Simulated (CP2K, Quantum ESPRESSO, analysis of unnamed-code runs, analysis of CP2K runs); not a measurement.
# Ag_Cl in AgCl (Fm-3m): how far do the levels depend on the basis and the functional? (CP2K), part 2 of 2

Question: at which Fermi levels does Ag_Cl in AgCl (Fm-3m) change its charge, and how much of the answer depends on the basis and the functional? The model is a cell of 64 host atoms with 1 Cl taken out and 1 Ag put in.

CP2K 2026.2; CP2K Gaussian and plane waves DFT, PBEsol, SR-DZVP basis, GTH potentials; charged supercells in a uniform background, point-charge correction with alignment at far sites; energies and band edges count from a defect-free reference that was run again at each level.

So far. Step 2 (Band edges): The gap at this level is 0.65 eV.

### Step 3. Relaxing each charge state (continued)

Level of this step: CP2K Gaussian and plane waves DFT, PBEsol, SR-DZVP basis, GTH potentials; relaxation of all atoms of a defect supercell (CP2K).

The steps of the relaxation:

```tsv
step	energy less that of the first step (eV)
0	0.0000
1	-0.1302
2	-0.2452
3	-0.2530
```

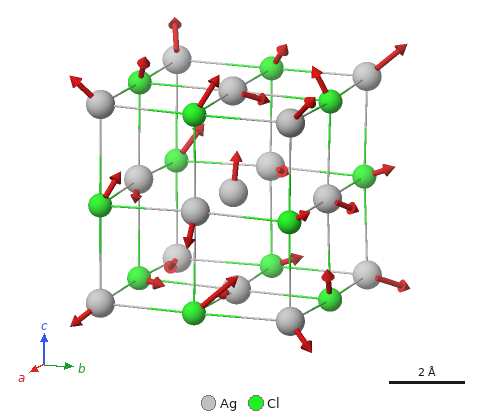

Displacements in the relaxation near the centre, exaggerated; the longest in the cell stands for 0.08 Å.

The atoms that moved most (Å):

```tsv
atom	dx	dy	dz	length
Cl53	-0.037	0.049	0.048	0.078
Ag10	-0.059	-0.027	0.041	0.077
Ag18	-0.052	0.038	-0.027	0.070
Ag58	0.026	0.044	0.044	0.067
Ag26	-0.041	0.038	0.036	0.067
Ag59	0.042	0.007	0.048	0.064
Ag2	-0.047	-0.031	-0.029	0.063
Cl23	-0.006	0.001	-0.062	0.063
```

Neighbours of Ag31 at the end:

```tsv
atom	distance (Å)
Ag27	2.748
Ag57	2.755
Ag12	2.756
Ag25	2.757
Ag28	2.758
Ag19	2.761
Cl8	3.820
Cl53	3.825
Cl62	3.858
Cl46	3.868
Cl61	3.869
Cl30	3.877
```

Energies on the run's own zero. States near gap, by row:

```tsv
spin	k	band	energy (eV)	filled by count
both	0	286	3.651	1
both	0	287	3.651	1
both	0	288	3.659	1
both	0	289	3.66	1
both	0	290	3.706	1
both	0	291	5.012	0
both	0	292	5.963	0
both	0	293	5.965	0
both	0	294	6.028	0
```

The states that were run, at the zone centre alone, on 1 thread of Arm Neoverse V1, shared host:

```tsv
charge	moment (μB)	outcome	structures computed	largest displacement of a host atom from its site (Å)	lowest empty less highest filled level (eV)
0	0	converged	4	0.09	1.31
+2	0	converged	16	0.31	0.36
+1	1	not converged	-	-	-
```

Against the host's sites the lattice moves most at charge +2 (0.31 Å); the smallest move among the states is 0.09 Å.

### Step 4. Corrections and levels

A charged cell interacts with its images and the background. The point-charge term, screened by the static dielectric constant, takes that out, and the potential far from the defect is aligned with the host's. Chemical potentials: Ag (fcc) and Cl (Cl2 molecule), run alike.

By state, in eV; the first energy still holds the atoms taken out or put in:

```tsv
charge	moment (μB)	energy over the host, electrons at the valence top	point-charge term	potential shift at far sites	its spread	correction
0	0	-598.076	0.000	-	-	0.000
+2	0	-598.580	0.584	-0.173	0.096	0.237
```

Potentials at atomic sites for charge +2, some of the atoms; distances and the model charge refer to the site on which the defect was built:

```tsv
atom	distance from that site (Å)	potential less the host's (eV)	point-charge model (eV)
Ag28	2.742	-0.461	-0.277
Cl30	3.659	-0.105	-0.085
Cl29	3.798	-0.006	-0.065
Ag2	4.803	0.119	0.041
Ag42	4.837	0.112	0.044
Ag20	6.145	0.104	0.072
Ag59	6.174	-0.026	0.073
Cl37	6.640	-0.091	0.102
Cl13	6.841	-0.071	0.113
Cl47	7.730	-0.114	0.120
Ag36	8.309	-0.037	0.143
```

Over the charge states the far sites scatter by a standard deviation of up to 0.10 eV about the model once its mean shift is taken off, which is the uncertainty of the alignment.

Limit set by the element alone; other compounds of these elements are not counted. Chemical potentials from the elements' reference states: Ag 0.00 eV, Cl -0.94 eV. Formation energies (Ag-rich), with the Fermi level at the valence top and at the conduction bottom (gap 0.65 eV):

```tsv
charge	at valence top (eV)	at conduction bottom (eV)	correction included (eV)
+2	0.49	1.79	0.24
0	0.76	0.76	0.00
```

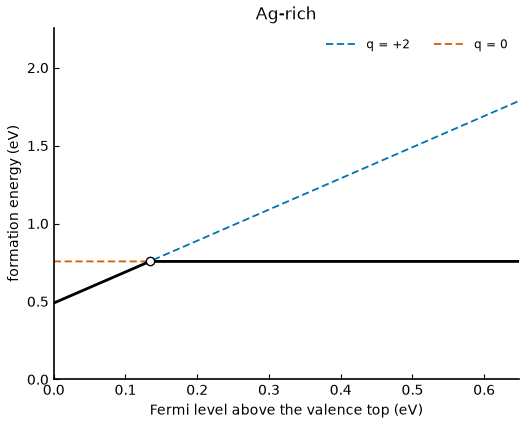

Formation energy against Fermi level; the thick line follows the lowest charge state and circles mark the transition levels.

Limit set by the element alone; other compounds of these elements are not counted. Chemical potentials from the elements' reference states: Cl 0.00 eV, Ag -0.94 eV. Formation energy by charge state (Cl-rich; gap 0.65 eV):

```tsv
charge	at valence top (eV)	at conduction bottom (eV)	correction included (eV)
+2	2.37	3.67	0.24
0	2.64	2.64	0.00
```

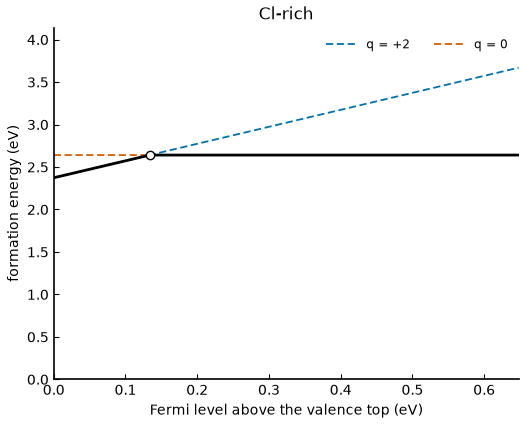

Formation energy against Fermi level; the thick line follows the lowest charge state and circles mark the transition levels.

So at this level: (+2/0) at 0.13 eV (0.25 without the correction), in a gap of 0.65 eV. Charge +1 was not obtained, so a level that spans it is only the mean of those that it hides. At the zone centre alone a defect band is sampled at one point, which in cells of this size can move these levels by tenths of an eV or more.

### Step 5. CP2K, HSE06, UZH-DZVP, ADMM, Γ

PBEsol makes the gap too small and spreads bound carriers. HSE06 mixes in exact exchange, which the auxiliary density matrix method (ADMM) makes affordable here, with the basis and potentials made for hybrids (UZH-DZVP); a short PBE run supplies the starting orbitals and screens the integrals. The structures are kept, so only the electrons respond.

The input, defect.inp:

```
&GLOBAL
  PROJECT defect
  RUN_TYPE ENERGY
  PRINT_LEVEL LOW
&END GLOBAL
&FORCE_EVAL
  METHOD QS
  &DFT
    BASIS_SET_FILE_NAME BASIS_MOLOPT_UZH
    BASIS_SET_FILE_NAME BASIS_ADMM_UZH
    POTENTIAL_FILE_NAME POTENTIAL_UZH
    CHARGE 2
    &AUXILIARY_DENSITY_MATRIX_METHOD
      ADMM_TYPE ADMM2
      EXCH_CORRECTION_FUNC PBEX
    &END AUXILIARY_DENSITY_MATRIX_METHOD
    WFN_RESTART_FILE_NAME start-RESTART.wfn
    &MGRID
      CUTOFF 500
      REL_CUTOFF 45
      NGRIDS 5
    &END MGRID
    &QS
      METHOD GPW
      MIN_PAIR_LIST_RADIUS -1
      EPS_DEFAULT 1.0E-10
    &END QS
    &SCF
      SCF_GUESS RESTART
      EPS_SCF 1.0E-6
      MAX_SCF 16
      &OT ON
        MINIMIZER DIIS
        PRECONDITIONER FULL_SINGLE_INVERSE
        ENERGY_GAP 0.001
      &END OT
      &OUTER_SCF ON
        EPS_SCF 1.0E-6
        MAX_SCF 12
      &END OUTER_SCF
    &END SCF
    &XC
      &XC_FUNCTIONAL
        &HYB_GGA_XC_HSE06
        &END HYB_GGA_XC_HSE06
      &END XC_FUNCTIONAL
      &HF
        FRACTION 0.25
        &SCREENING
          EPS_SCHWARZ 1.0E-6
          SCREEN_ON_INITIAL_P T
        &END SCREENING
        &MEMORY
          MAX_MEMORY 1265
        &END MEMORY
        &INTERACTION_POTENTIAL
          POTENTIAL_TYPE SHORTRANGE
          OMEGA 0.11
        &END INTERACTION_POTENTIAL
      &END HF
    &END XC
    &PRINT
      &MULLIKEN ON
        &EACH
          QS_SCF 0
          GEO_OPT 0
          CELL_OPT 0
          MD 0
        &END EACH
        ADD_LAST NUMERIC
      &END MULLIKEN
      &MO_CUBES ON
        NHOMO 8
        NLUMO 5
        WRITE_CUBE F
        &EACH
          QS_SCF 0
          GEO_OPT 0
          CELL_OPT 0
          MD 0
        &END EACH
        ADD_LAST NUMERIC
      &END MO_CUBES
      &E_DENSITY_CUBE ON
        STRIDE 2 2 2
        &EACH
          QS_SCF 0
          GEO_OPT 0
          CELL_OPT 0
          MD 0
        &END EACH
        ADD_LAST NUMERIC
      &END E_DENSITY_CUBE
      &V_HARTREE_CUBE ON
        STRIDE 2 2 2
        &EACH
          QS_SCF 0
          GEO_OPT 0
          CELL_OPT 0
          MD 0
        &END EACH
        ADD_LAST NUMERIC
      &END V_HARTREE_CUBE
    &END PRINT
  &END DFT
  &SUBSYS
    &CELL
      A 11.0906520000 0.0000000000 0.0000000000
      B 0.0000000000 11.0906520000 0.0000000000
      C 0.0000000000 0.0000000000 11.0906520000
      PERIODIC XYZ
    &END CELL
    &COORD
      Ag  0.0275860000 0.0252990000 -0.0002390000
      Ag  -0.0139010000 2.7852800000 2.7758700000
[... 16 atom lines left out ...]
      Ag  2.7927430000 5.5716070000 2.7410850000
[... 5 atom lines left out ...]
      Ag  -0.0010980000 5.5382030000 5.5355710000
[... 1 atom line left out ...]
      Ag  2.7804750000 5.5620080000 8.3290190000
      Ag  2.7883540000 8.3030120000 5.5457930000
[... 2 atom lines left out ...]
      Ag  2.7851420000 5.5086170000 5.5367350000
[... 25 atom lines left out ...]
      Ag  5.5745100000 5.5385810000 5.5299550000
[... 6 atom lines left out ...]
      Cl  8.3114540000 8.1393600000 8.0665810000
    &END COORD
    &KIND Ag
      BASIS_SET DZVP-MOLOPT-PBE0-GTH-q11
      POTENTIAL GTH-PBE0-q11
      BASIS_SET AUX_FIT admm-dz-q11
    &END KIND
    &KIND Cl
      BASIS_SET DZVP-MOLOPT-PBE0-GTH-q7
      POTENTIAL GTH-PBE0-q7
      BASIS_SET AUX_FIT admm-dz-q7
    &END KIND
    &PRINT
      &ATOMIC_COORDINATES ON
      &END ATOMIC_COORDINATES
      &CELL ON
      &END CELL
    &END PRINT
  &END SUBSYS
  &PRINT
    &FORCES ON
    &END FORCES
  &END PRINT
&END FORCE_EVAL
```

The input, start.inp:

```
&GLOBAL
  PROJECT start
  RUN_TYPE ENERGY
  PRINT_LEVEL LOW
&END GLOBAL
&FORCE_EVAL
  METHOD QS
  &DFT
    BASIS_SET_FILE_NAME BASIS_MOLOPT_UZH
    BASIS_SET_FILE_NAME BASIS_ADMM_UZH
    POTENTIAL_FILE_NAME POTENTIAL_UZH
    CHARGE 2
    &MGRID
      CUTOFF 500
      REL_CUTOFF 45
      NGRIDS 5
    &END MGRID
    &QS
      METHOD GPW
      EPS_DEFAULT 1.0E-10
    &END QS
    &SCF
      SCF_GUESS ATOMIC
      EPS_SCF 1.0E-4
      MAX_SCF 16
      &OT ON
        MINIMIZER DIIS
        PRECONDITIONER FULL_ALL
        ENERGY_GAP 0.001
      &END OT
      &OUTER_SCF ON
        EPS_SCF 1.0E-4
        MAX_SCF 12
      &END OUTER_SCF
    &END SCF
    &XC
      &XC_FUNCTIONAL PBE
      &END XC_FUNCTIONAL
    &END XC
    &PRINT
      &MULLIKEN ON
        &EACH
          QS_SCF 0
          GEO_OPT 0
          CELL_OPT 0
          MD 0
        &END EACH
        ADD_LAST NUMERIC
      &END MULLIKEN
      &MO_CUBES ON
        NHOMO 8
        NLUMO 5
        WRITE_CUBE F
        &EACH
          QS_SCF 0
          GEO_OPT 0
          CELL_OPT 0
          MD 0
        &END EACH
        ADD_LAST NUMERIC
      &END MO_CUBES
    &END PRINT
  &END DFT
  &SUBSYS
    &CELL
      A 11.0906520000 0.0000000000 0.0000000000
      B 0.0000000000 11.0906520000 0.0000000000
      C 0.0000000000 0.0000000000 11.0906520000
      PERIODIC XYZ
    &END CELL
    &COORD
      Ag  0.0275860000 0.0252990000 -0.0002390000
      Ag  -0.0139010000 2.7852800000 2.7758700000
[... 16 atom lines left out ...]
      Ag  2.7927430000 5.5716070000 2.7410850000
[... 5 atom lines left out ...]
      Ag  -0.0010980000 5.5382030000 5.5355710000
[... 1 atom line left out ...]
      Ag  2.7804750000 5.5620080000 8.3290190000
      Ag  2.7883540000 8.3030120000 5.5457930000
[... 2 atom lines left out ...]
      Ag  2.7851420000 5.5086170000 5.5367350000
[... 25 atom lines left out ...]
      Ag  5.5745100000 5.5385810000 5.5299550000
[... 6 atom lines left out ...]
      Cl  8.3114540000 8.1393600000 8.0665810000
    &END COORD
    &KIND Ag
      BASIS_SET DZVP-MOLOPT-PBE0-GTH-q11
      POTENTIAL GTH-PBE0-q11
    &END KIND
    &KIND Cl
      BASIS_SET DZVP-MOLOPT-PBE0-GTH-q7
      POTENTIAL GTH-PBE0-q7
    &END KIND
    &PRINT
      &ATOMIC_COORDINATES ON
      &END ATOMIC_COORDINATES
      &CELL ON
      &END CELL
    &END PRINT
  &END SUBSYS
  &PRINT
    &FORCES ON
    &END FORCES
  &END PRINT
&END FORCE_EVAL
```

Started as:

```sh
$ OMP_NUM_THREADS=1 cp2k.psmp -i start.inp -o start.out
$ OMP_NUM_THREADS=1 cp2k.psmp -i defect.inp -o defect.out
```

Numbers of over 12 decimals in the logs are rounded to 6 here.

The log of the run:

```text
CP2K| version string:                                       CP2K version 2026.2
 CP2K| Input file name                                                defect.inp

[...]
GLOBAL| Basis set file name                                    BASIS_MOLOPT_UZH
 GLOBAL| Potential file name                                       POTENTIAL_UZH
[...]
GLOBAL| Project name                                                     defect
 GLOBAL| Run type                                                         ENERGY
[...]
GLOBAL| Total number of message passing processes                             1
 GLOBAL| Number of threads for this process                                    1
[...]
CELL| Volume [angstrom^3]:                                          1364.178608
 CELL| Vector a [angstrom]:      11.091     0.000     0.000   |a| =    11.090652
 CELL| Vector b [angstrom]:       0.000    11.091     0.000   |b| =    11.090652
 CELL| Vector c [angstrom]:       0.000     0.000    11.091   |c| =    11.090652
 CELL| Angle (b,c), alpha [degree]:                                    90.000000
 CELL| Angle (a,c), beta  [degree]:                                    90.000000
 CELL| Angle (a,b), gamma [degree]:                                    90.000000
 CELL| Numerically orthorhombic:                                             YES
 CELL| Periodicity                                                           XYZ

[...]
TOTAL NUMBERS AND MAXIMUM NUMBERS

  Total number of            - Atomic kinds:                                   2
                             - Atoms:                                         64
                             - Shell sets:                                    64
[...]
Hartree-Fock Exchange energy:                               -47.588496

  Total energy:                                             -1705.189228

  outer SCF iter =    1 RMS gradient =   0.92E-06 energy =      -1705.1892283495
  outer SCF loop converged in   1 iterations or   13 steps

 The electron density is written in Cube    file format to the file:

 defect-ELECTRON_DENSITY-1_0.cube

 !-----------------------------------------------------------------------------!
                     Mulliken Population Analysis

 #  Atom  Element  Kind  Atomic population                           Net charge
       1     Ag       1         10.525509                              0.474491
       2     Ag       1         10.472589                              0.527411
       3     Ag       1         10.511655                              0.488345
[...]
63     Cl       2          7.457055                             -0.457055
      64     Cl       2          7.451190                             -0.451190
 # Total charge                            578.000000                  2.000000

 !-----------------------------------------------------------------------------!

  Eigenvalues of the occupied subspace spin            1
 ---------------------------------------------
      -0.50739556     -0.50017772     -0.49972570     -0.49873544
      -0.49736897     -0.49695195     -0.49662494     -0.49482409
      -0.49356020     -0.49337967     -0.49237178     -0.49211542
[...]
0.09760195      0.09799848      0.09886909      0.09933645
       0.09996332
 Fermi Energy [eV] :    2.720140

  Using OT eigensolver for additional unoccupied orbitals spin            1
  Lowest Eigenvalues of the unoccupied subspace spin            1
 -----------------------------------------------------
 OT| Eigensolver reached convergence in 71 iterations
       0.14368227      0.19989393      0.24112608      0.24209204
       0.24326258

 HOMO - LUMO gap [eV] :    1.189653

 ENERGY| Total FORCE_EVAL ( QS ) energy [hartree]          -1705.189228
```

By state, in eV; the first energy still holds the atoms taken out or put in:

```tsv
charge	moment (μB)	energy over the host, electrons at the valence top	point-charge term	potential shift at far sites	its spread	correction
0	0	-611.806	0.000	-	-	0.000
+2	0	-613.702	0.584	-0.089	0.068	0.406
```

Against the first level the gap goes from 0.65 to 2.21 eV, and the level that moves most, (+2/0), from 0.13 to 0.74 eV; counted from the conduction bottom it moves by 0.95 eV, so it follows the valence band more closely, by this count alone (no common zero is set between the two levels of method).

### Step 6. Side by side

Gap and levels in eV, each above its own valence top:

```tsv
level of method	gap	(+2/0)	runs
CP2K, PBEsol, SR-DZVP, Γ	0.65	0.13	relaxations
CP2K, HSE06, UZH-DZVP, ADMM, Γ	2.21	0.74	single points
```

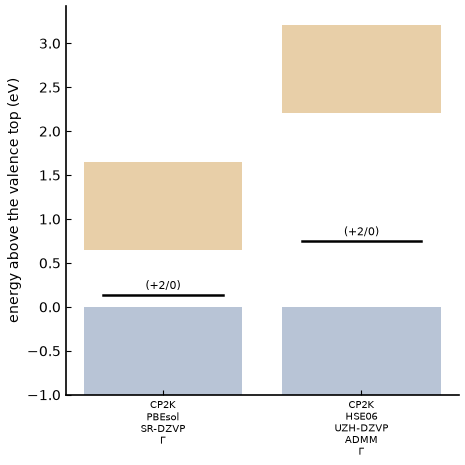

Transition levels between the valence band (below) and the conduction band (above), by level of method.

### Step 7. Summary of results

* gap of the host (CP2K, PBEsol): 0.65 eV
* gap with HSE06: 2.21 eV
* level (plus 2/0), CP2K, PBEsol, SR-DZVP, Γ: 0.13 eV above the valence top
* level (plus 2/0), CP2K, HSE06, UZH-DZVP, ADMM, Γ: 0.74 eV above the valence top

At the level trusted most (CP2K, HSE06, UZH-DZVP, ADMM, Γ) the charge changes at 0.74 eV (+2/0) above the valence top, in a gap of 2.21 eV. Charge +1 was not obtained at that level, so a level that spans it is only the mean of the two that it hides, and no sign that this charge is unstable. HSE06, with its own basis and potentials, opens the gap by 1.56 eV, and the levels move by 0.61 eV against the valence top; a relaxation under the hybrid, not done here, would move them further. CP2K warns that the screened exchange reaches further than half the cell and that total energies may suffer; neither this nor the small auxiliary basis was tested against a larger cell or plane waves, so the hybrid's gap and levels are rough. Not obtained: charge +1 with moment 1 μB (not converged). Only the charges 0 and +2 were placed; others may be stable too. What this leaves open: sampling at the zone centre alone can move energies of charged and open-shell states by tenths of an eV or more in cells of this size; where a gas molecule sets a chemical potential or the host's formation energy, its binding is uncorrected; spin–orbit coupling, which can matter with heavy atoms, is left out.

[Logs are printed without paths, hosts, clocks, repeated set-up lines and the standing remarks that a program may print on its own settings, such as how far it seeks lower states.]

[Hosts, paths, dates, database ids (printed as entryN), source tags and the programs' standing remarks are cut or masked in the printed files.]

[For some hosts the program warned that the k-mesh of the response run may be too coarse for force constants and the static dielectric constant; such warnings are not shown here.]

[Charge tables in the logs are Mulliken or Hirshfeld populations, whose sizes and signs can differ; where basis functions stand at a vacancy, SIESTA counts their charge against the missing atom's valence.]

[In relaxation paths of CP2K, step 0 can be the structure after the first move, since the trajectory file begins there, and the last row can be the final structure solved once more.]

[This study's Quantum ESPRESSO runs used version 7.5.]
